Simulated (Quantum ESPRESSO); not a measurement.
# The Ti K absorption edge of TiSe

TiSe (space group P6₃/mmc, No. 194); a = 3.559 Å and c = 6.220 Å. The nearest neighbours of the Ti atom in question are six Se at 2.58 Å. Quantum ESPRESSO's XSpectra gave the spectrum, with LDA and dipole transitions into the empty bands. One of the 12 atoms of the repeated cell carries a core hole, and the excited electron sits in the lowest empty state. The lines are broadened by a Lorentzian of 0.47 eV half width that widens to 1.75 eV at 25 eV.

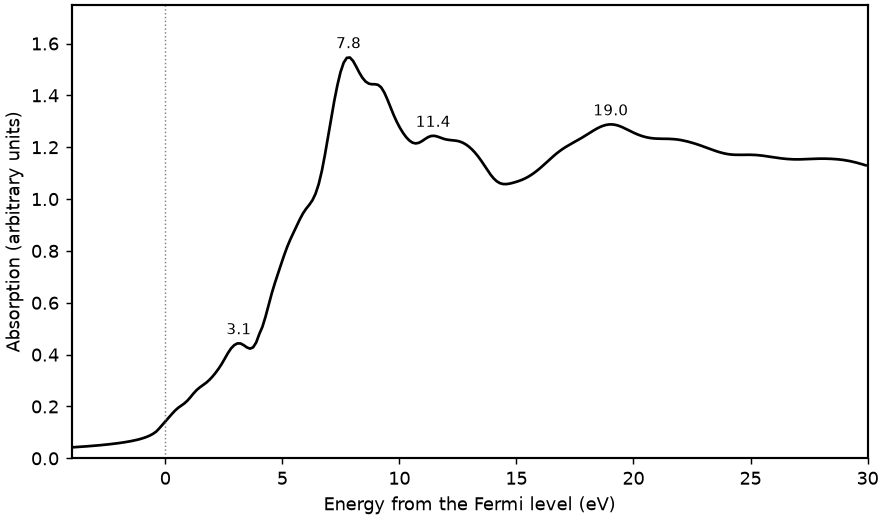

The curve peaks 7.8 eV above the Fermi level, with others at 3.1 eV, 11.4 eV and 19.0 eV. It climbs through half its greatest height at 5.0 eV. Quadrupole transitions into the 3d states, which add to the pre-edge, are left out. Only 6.2 Å part a hole from its images, so a larger cell could change the shape somewhat.

Unless a measurement is named, the values are calculated.

Run times and hardware (LDA, TiSe, cutoff 40 Ry), all on 4 MPI ranks of Arm Neoverse V1, shared host:

| program | run | atoms | k-mesh | core hole | wall time |
| --- | --- | --- | --- | --- | --- |
| Quantum ESPRESSO's pw.x | SCF | 4 | 9×9×5 | – | 9.8 s |
| Quantum ESPRESSO's pw.x | SCF | 12 | 5×5×4 | XCH | 62 s |
| Quantum ESPRESSO's xspectra.x | absorption spectrum | 12 | 5×5×4 | XCH | 2.3 min |

Each time is that of one step. Some steps read the files of earlier runs, which need not all be listed here.

[This study's Quantum ESPRESSO runs used version 7.5.]
